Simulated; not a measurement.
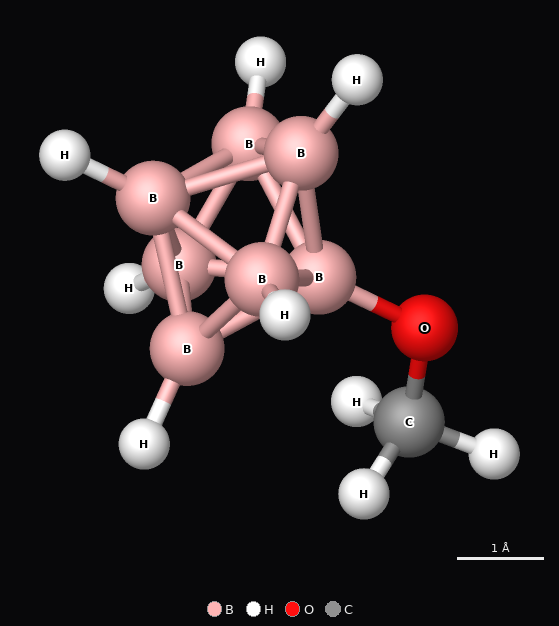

The structure (ball-and-stick view, seen at a tilt). Bond lengths as drawn: B–B 1.67 to 1.84 Å, B–H 1.23 Å, B–O 1.47 Å, C–H 1.12 Å and C–O 1.39 Å.

Single-point calculation, with input and output: CH9B7O (charge −2)

System: CH9B7O, charge −2.
Method: RKS HSE06/def2-SVPD.

The geometry comes from this level: PBE-D4/def2-SVPD.

**The input**
```yaml
crystal:
  periodic: [false, false, false]
  atoms:
    - {symbol: B, position_ang: [-0.034015, -1.312200, 0.470266]}
    - {symbol: B, position_ang: [-0.120983, 0.094536, 1.375323]}
    - {symbol: B, position_ang: [-0.016149, 0.277077, -0.448366]}
    - {symbol: B, position_ang: [1.791997, 0.424812, -0.503374]}
    - {symbol: B, position_ang: [1.013473, 1.164534, 0.779736]}
    - {symbol: B, position_ang: [1.543616, -0.567798, 1.014890]}
    - {symbol: B, position_ang: [1.153668, -1.111351, -0.685382]}
    - {symbol: H, position_ang: [-0.723232, -2.317849, 0.642181]}
    - {symbol: H, position_ang: [-0.884486, 0.291482, 2.320906]}
    - {symbol: O, position_ang: [-1.015149, 0.815944, -1.380767]}
    - {symbol: C, position_ang: [-2.335683, 0.551905, -1.039651]}
    - {symbol: H, position_ang: [-2.554011, -0.547309, -0.985648]}
    - {symbol: H, position_ang: [-3.015504, 1.005105, -1.804758]}
    - {symbol: H, position_ang: [-2.611621, 0.969564, -0.035598]}
    - {symbol: H, position_ang: [2.690297, 0.918029, -1.184014]}
    - {symbol: H, position_ang: [1.235267, 2.299509, 1.200504]}
    - {symbol: H, position_ang: [2.385500, -1.016522, 1.792168]}
    - {symbol: H, position_ang: [1.497035, -1.939456, -1.528416]}
basis:
  gaussian: {orbitals: def2-SVPD}
total_charge: -2
hamiltonian: {xc: {name: HSE06}}
```

Hardware: 4 threads of Intel Xeon @ 2.50GHz, 11 GiB of memory available, shared host.

Command:
```bash
dft run in.yaml --threads 4 --pin off --events-out ev --progress --plain --max-ram 8704MiB
```

**What the program printed**
```
Functional definition: HSE06
  name "HSE06"
  cite "Heyd, Scuseria & Ernzerhof, J. Chem. Phys. 118, 8207 (2003) doi:10.1063/1.1564060"
  cite "Krukau, Vydrov, Izmaylov & Scuseria, J. Chem. Phys. 125, 224106 (2006) doi:10.1063/1.2404663"
  cite "Heyd & Scuseria, J. Chem. Phys. 120, 7274 (2004) doi:10.1063/1.1668634"
  cite "Ernzerhof & Perdew, J. Chem. Phys. 109, 3313 (1998) doi:10.1063/1.476928"
  cite "Perdew, Burke & Ernzerhof, Phys. Rev. Lett. 77, 3865 (1996) doi:10.1103/PhysRevLett.77.3865"
  parent pbe
  parameter a = 0.25
  parameter omega = 0.11/bohr
  # The whole range is PBE's own exchange, as in plane waves. The composition of these papers is wPBEh.
  exchange = pbe_x - a*pbe_x_sr(omega) + a*exact_x_sr(omega)
  correlation = pbe_c
2043 factors; their error is unknown
252 factors; integrals over basis functions are off by at most 2.6e-7 eV
mean field evaluation 1: about -7944.5003 eV, gradient 4.1e1 eV
mean field evaluation 2: about -7901.6732 eV, gradient 1.0e2 eV
mean field evaluation 4: about -7949.8775 eV, gradient 7.8e0 eV
mean field evaluation 8: about -7950.0775 eV, gradient 2.9e-1 eV
mean field evaluation 16: about -7950.0673 eV, gradient 2.0e-4 eV
mean field -7950.06730446 eV, -292.1595846897 hartree, gradient 3.3e-5 eV, S^2 0.000000; 0 other end points of the search recorded, 0 dependent functions left out
reference -7950.06738242 eV, -292.1595875548 hartree; 30, 30 occupied and 225, 225 virtual orbitals, 2043 factors
Total energy: -7950.06738242 eV, -292.1595875548 hartree
```

**Results in brief**

| quantity | value |
| --- | --- |
| outcome | converged |
| total energy | −7950.0674 eV |
| SCF solution under orbital rotations | stable |
| wall time | 9 s (CPU time 33 s) |
| peak memory | 0.75 GiB |

**Remarks**

A multiply charged ion in the gas phase: its levels are not those in solution or in a crystal.
